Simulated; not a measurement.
# Field-gradient calculation of YN

- system: YN (2 atoms in the cell)
- method: DFT, LDA, PAW with the program's default frozen-core files, scalar-relativistic, no spin polarisation

The structure derives from an entry of the Crystallography Open Database. It belongs to a series of runs on one base structure; here: zz strain of -2 %, PAW files.

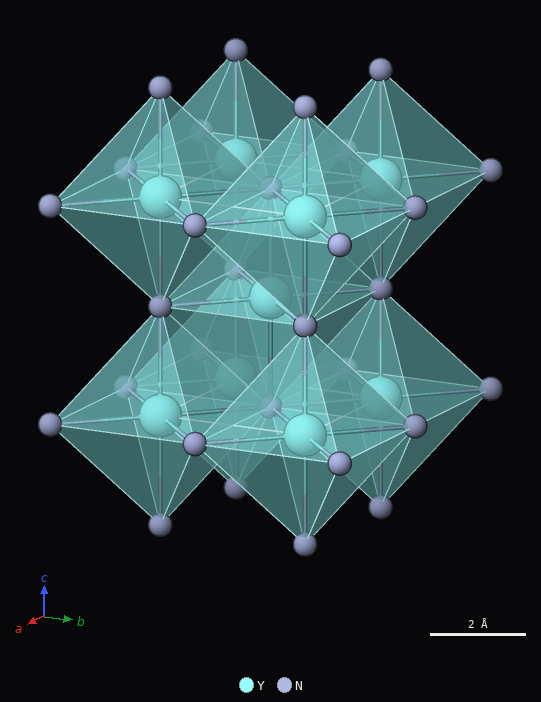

The structure as given in the input (polyhedral view of the cell 2 times as large as that of the calculation, set on its symmetry axes, seen slightly off an axis; polyhedra are completed across the faces of the cell).

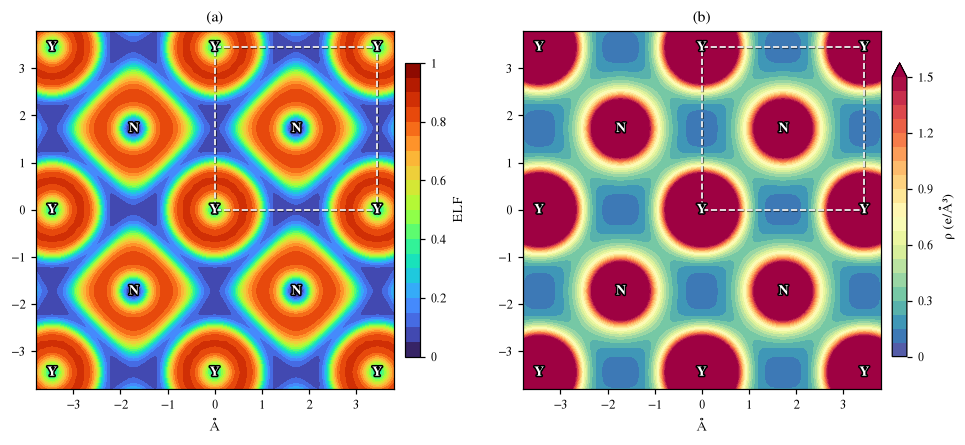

(a) electron localisation function; (b) valence electron density on the (001) plane of the conventional cell. Atoms in the plane: Y and N. Y–N (2.44 Å): ρ is about 0.35 e/Å³ halfway; the ELF peaks at about 0.80 in the valence shell of N, 0.7 Å from its nucleus, and drops to about 0.15 between the two atoms. Away from the nuclei the density in this plane falls to 0.11 e/Å³ at its lowest. The strong features right at Y lie inside the PAW spheres (semicore, d or f shells) and say nothing about bonding. Core electrons are frozen (PAW), so the fields are smoothed inside the atomic spheres.

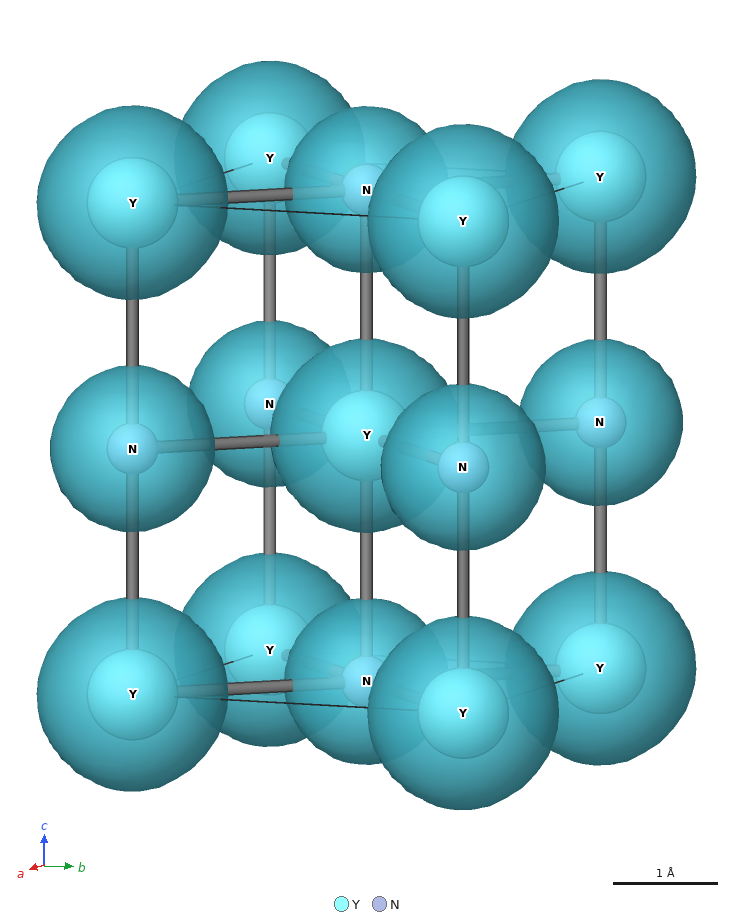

Isosurface of the valence pseudo-density at 0.8 e/Å³ (cyan), seen slightly off an axis. Sticks mark near contacts. The outline is the cell set on symmetry axes. At this value the density breaks into separate islands; it holds about 65 % of the electrons treated as valence (semicore included). It is pinched off along the Y–N (2.39 Å) and Y–N (2.44 Å) contacts. On the grid the lowest density along these lines, outside the cores, is 0.38 e/Å³ (Y–N, 2.39 Å) and 0.35 e/Å³ (Y–N, 2.44 Å).

The input that produced these results follows, with the program's output.

**The input**
```yaml
crystal:
  lattice:
    - [0.0, 2.4385, 2.38973]
    - [2.4385, 0.0, 2.38973]
    - [2.4385, 2.4385, 0.0]
  atoms:
    - { symbol: "Y", position: [0.0, 0.0, 0.0] }
    - { symbol: "N", position: [0.5, 0.5, 0.5] }
kpoints:
  mp_grid: { grid: [9, 9, 9] }
scf:
  occupations: { method: fermi_dirac, width: 0.03 }
hamiltonian:
  xc: lda
  pseudopotentials: { kind: paw }
output:
  forces: true
  stress: true
  eigenvalues: true
  efg: { contact_densities: true }
  write_density: true
  write_potential: true
  elf: true
  volumetric_format: npy
```

Run as:
```bash
dft run input.yaml --threads 1 --pin off --max-ram 3072MiB --backend cpu --events-out ev --progress --plain --runs-dir out
```

**The program's output**
```
Y: output.efg is read without spin–orbit coupling, which moves field gradients at and beside such atoms by some per cent and up to a factor of two; PAW files take it under magnetization.noncollinear and magnetization.spin_orbit
Engine: dft, x86_64-unknown-linux-gnu
Pseudopotentials: kind: paw
Pseudopotential: Y, paw, valence charge 11, recommended cutoff 420 eV (normal), Y.paw
Pseudopotential: N, paw, valence charge 5, recommended cutoff 420 eV (normal), N.paw
Functional definition: SPW92
  exchange = slater_x
  correlation = pw_c
Crystal: 2 atoms, lattice volume = 28.420 Å³
Basis set: ecut = 420 eV, 535 PW (Γ)
Bands: 12, of which v1, the nominal top of the filled ones, is band 8 counted from 1 (7 counted from 0)
Symmetry: 16 space group operations
Space group: I4/mmm (ITA 139), of the structure as read, at distance tolerance 3.1e-5 Å
k-points: 75 of 729
Non-local potential: Y, projectors of the file, l = 0: 3, l = 1: 2, l = 2: 2, l = 3: 1
Non-local potential: N, projectors of the file, l = 0: 2, l = 1: 2, l = 2: 1
PAW form: soft (Blöchl's): semilocal exchange-correlation on the pseudo side does not see the compensation charge
PAW frozen core: Y, regenerated for the run's functional, and the local potential with it (the file was generated under x = pbe(κ = 0.804, μ = 0.2195149727645171), c = pbe(β = 0.06672455060314922))
PAW frozen core: N, regenerated for the run's functional, and the local potential with it (the file was generated under x = pbe(κ = 0.804, μ = 0.2195149727645171), c = pbe(β = 0.06672455060314922))
PAW one-centre angular grid: Y, 590 points (default); XC on 64 Gauss nodes
PAW one-centre angular grid: N, 110 points (default); XC on 64 Gauss nodes
Initial density: superposition of atomic densities (neutral atoms: chi_scale 0, normalization atom), corrected by the library's trained network
Initial wavefunctions: pseudopotential atomic-orbital guess
Functional: x = slater, c = lda
SCF iter   1: F=—  HF=-4123.242338 eV  |F-HF|=—  |Δ(HF+E_count)|=         —  Δρ=1.28e-2  dr2=5.50e-2  ethr=1.77e-3  ⟨swp⟩=5.8  Hψ=4767  notcnv=0
preconditioner: auto → none  [metal: Δε(μ)=0.060 eV  Ē_g=16.950 eV  σ=0.030 eV  W_gap=0.46  n_scr=8 (ndim 8)  ℏωp=26.1 eV  f_vac=0.000  D(μ)=0.16/eV (n_scr^D=0)  sad-step TF]
SCF iter   2: F=—  HF=-4123.235739 eV  |F-HF|=—  |Δ(HF+E_count)|=   6.60e-3  Δρ=7.67e-3  dr2=2.17e-2  ethr=3.44e-4  ⟨swp⟩=1.0  Hψ=1500  notcnv=0
SCF iter   3: F=—  HF=-4123.231453 eV  |F-HF|=—  |Δ(HF+E_count)|=   4.29e-3  Δρ=7.80e-4  dr2=9.43e-5  ethr=1.35e-4  ⟨swp⟩=2.0  Hψ=1394  notcnv=0
SCF iter   4: F=—  HF=-4123.231410 eV  |F-HF|=—  |Δ(HF+E_count)|=   4.33e-5  Δρ=9.86e-5  dr2=2.76e-6  ethr=5.89e-7  ⟨swp⟩=2.1  Hψ=1313  notcnv=0
iter 5 did not close the SCF: its close was put off for the readings that it lacked (scf_convergence_deferred on its scf_iter line)
SCF iter   5: F=-4123.231409 eV  HF=-4123.231409 eV  |F-HF|=2.13e-8  |Δ(HF+E_count)|=   7.98e-7  Δρ=1.44e-5  dr2=4.62e-8  ethr=1.72e-8  ⟨swp⟩=2.1  Hψ=1412  notcnv=0
SCF iter   6: F=-4123.231409 eV  HF=-4123.231409 eV  |F-HF|=4.04e-10  |Δ(HF+E_count)|=   8.04e-9  Δρ=2.00e-6  dr2=7.39e-10  ethr=2.89e-10  ⟨swp⟩=5.3  Hψ=4672  notcnv=0
SCF 1 converged in 6 iterations: F = -4123.231409 eV  dr2 = 7.39e-10
  greatest PAW one-centre occupation: 0.993 electrons in one spin orbital (limit 2), on the Y atom at site 0 (counted from 0), in its partial waves of l = 0
SCF converged after 6 iterations
Free energy (F): -4123.231409 eV
Harris-Foulkes:  -4123.231409 eV  (|F-HF|=4.04e-10)
Internal energy: -4123.231145 eV  (E = F + TS)
E sigma→0 (E₀):  -4123.231277 eV
Entropy (-TS):   -0.000264 eV (-0.132 meV/atom)
Fermi energy:    12.071117 eV
--- Per-component energies (eV) ---
  E_band       = -46.995028
  E_kinetic    = 438.102497
  E_local      = -595.487070  (includes V_loc(G=0)·N_el)
  E_nonlocal   = 100.247301
  E_hartree    = 181.946831
  E_xc         = -233.486063
  E_vxc        = -277.546474  (∫ρ·V_xc dr)
  E_paw        = -2842.050399  (= ΣΔE_a)
  E_vpaw       = -76.205532  (= ΣTr[D̂ρ^β])
  E_aug_tail   = 0.000092  (compensation charges beyond the density's cutoff)
  E_ewald      = -1172.913964
  E_core_change = 0.409630  (= ΣΔE_core)
  E_smearing   = -0.000264  (= −TS)
  E_closure    = -0.000000  (closes the sum)
  Σ components = -4123.231409   (vs F -4123.231409, Δ=0.00e0)
--- Forces (eV/Å), atoms counted from 1 ---
  atom   1  Y     -0.00000000    -0.00000000    -0.00000000
  atom   2  N      0.00000000    -0.00000000    -0.00000000
  max |Σ_I F_I| component: 1.18e-29 eV/Å
--- Stress (GPa, compression-positive) ---
       -4.338852       0.000000       0.000000
        0.000000      -4.338852      -0.000000
        0.000000       0.000000       1.210075
  P = ⅓ Tr σ = -2.4892 GPa (-24.892 kbar)
--- PAW observables at the nuclei: V_zz in 10²¹ V/m², potentials from the cell's mean, atoms counted from 1 ---
  atom   1  Y  V_zz =    -3.205586   η = 0.0000   by run symmetry: allowed
            electrostatic potential = -5720.411172 V   contact ρ = 441925.912522 e/Å³
  atom   2  N  V_zz =    -0.622193   η = 0.0000   by run symmetry: allowed
            electrostatic potential = -520.930331 V   contact ρ = 1391.920203 e/Å³
--- Band table (eV; the first three rows and the last of 75) ---
  k-point 0: bands = ["-28.4867", "-8.1594", "-8.1594", "-8.1499", "-0.7303", "11.9909", "11.9909", "12.0915", "15.0689", "15.0689", "15.2520", "16.3282"]
  k-point 1: bands = ["-28.4706", "-8.3292", "-8.1725", "-8.1622", "-0.4949", "11.2589", "11.5626", "11.6316", "15.2194", "15.3950", "15.5059", "17.0160"]
  k-point 2: bands = ["-28.4297", "-8.7324", "-8.2052", "-8.1850", "0.0798", "9.8769", "10.7610", "10.8090", "15.5539", "16.2412", "16.2848", "18.3894"]
  k-point 74: bands = ["-28.2967", "-9.0780", "-8.6220", "-8.5282", "-0.1976", "10.6901", "10.8995", "11.3666", "12.8033", "19.4985", "19.5677", "19.8203"]
```

**File rho_z.tsv**
```
# z_ang	rho[e/angstrom^3]
# format = dft-planar-average/11
# lattice	0.000000000	2.438500000	2.389730000
# lattice	2.438500000	0.000000000	2.389730000
# lattice	2.438500000	2.438500000	0.000000000
# sites	2
# site	39	0.000000000	0.000000000	0.000000000
# site	7	2.438500000	2.438500000	2.389730000
0.000000	7.653285e-1
0.143690	7.553897e-1
0.287380	7.222836e-1
0.431070	6.622104e-1
0.574760	5.816467e-1
0.718450	4.996948e-1
0.862140	4.391682e-1
1.005830	4.161555e-1
1.149520	4.339758e-1
1.293210	4.798548e-1
1.436900	5.299951e-1
1.580590	5.645955e-1
1.724280	5.763340e-1
1.867970	5.645955e-1
2.011660	5.299951e-1
2.155350	4.798548e-1
2.299040	4.339758e-1
2.442730	4.161555e-1
2.586420	4.391682e-1
2.730110	4.996948e-1
2.873800	5.816467e-1
3.017490	6.622104e-1
3.161180	7.222836e-1
3.304870	7.553897e-1
```

**File v_z.tsv**
```
# z_ang	v_es[eV]	v_tot[eV]
# format = dft-planar-average/11
# xc	lda
# density_cutoff_ev	1680
# datasets	Y=:simpson_from_first_knot:soft:shift=-1529426	N=:simpson_from_first_knot:soft:shift=-528844
# lattice	0.000000000	2.438500000	2.389730000
# lattice	2.438500000	0.000000000	2.389730000
# lattice	2.438500000	2.438500000	0.000000000
# sites	2
# site	39	0.000000000	0.000000000	0.000000000
# site	7	2.438500000	2.438500000	2.389730000
0.000000	-1.196164e0	-1.387516e1
0.143690	-9.055977e-1	-1.353620e1
0.287380	-5.430148e-2	-1.254076e1
0.431070	1.307326e0	-1.095098e1
0.574760	3.070086e0	-8.910362e0
0.718450	5.074978e0	-6.630951e0
0.862140	6.923031e0	-4.563631e0
1.005830	8.124995e0	-3.226553e0
1.149520	8.510389e0	-2.788837e0
1.293210	8.207201e0	-3.099885e0
1.436900	7.583466e0	-3.760421e0
1.580590	7.053057e0	-4.326679e0
1.724280	6.854022e0	-4.540034e0
1.867970	7.053057e0	-4.326679e0
2.011660	7.583466e0	-3.760421e0
2.155350	8.207201e0	-3.099885e0
2.299040	8.510389e0	-2.788837e0
2.442730	8.124995e0	-3.226553e0
2.586420	6.923031e0	-4.563631e0
2.730110	5.074978e0	-6.630951e0
2.873800	3.070086e0	-8.910362e0
3.017490	1.307326e0	-1.095098e1
3.161180	-5.430148e-2	-1.254076e1
3.304870	-9.055977e-1	-1.353620e1
```

**Results in brief**

- outcome: converged
- space group (tolerance 0.01 Å): I4/mmm (139)
- electrons treated: 16
- free energy: −4123.2314 eV
- Fermi energy: 12.071 eV
- pressure: −2.49 GPa
- field gradient V_zz (10²¹ V/m²): Y −3.21, N −0.62
- largest force (length of the vector): under 0.001 eV/Å
- hardware: 1 thread of Intel Xeon (Granite Rapids), 64 GiB of memory available, shared host
- wall time: 1.8 s
- peak memory: 0.38 GiB

**Notes**

Warnings of the run: the field gradients leave out spin–orbit coupling.
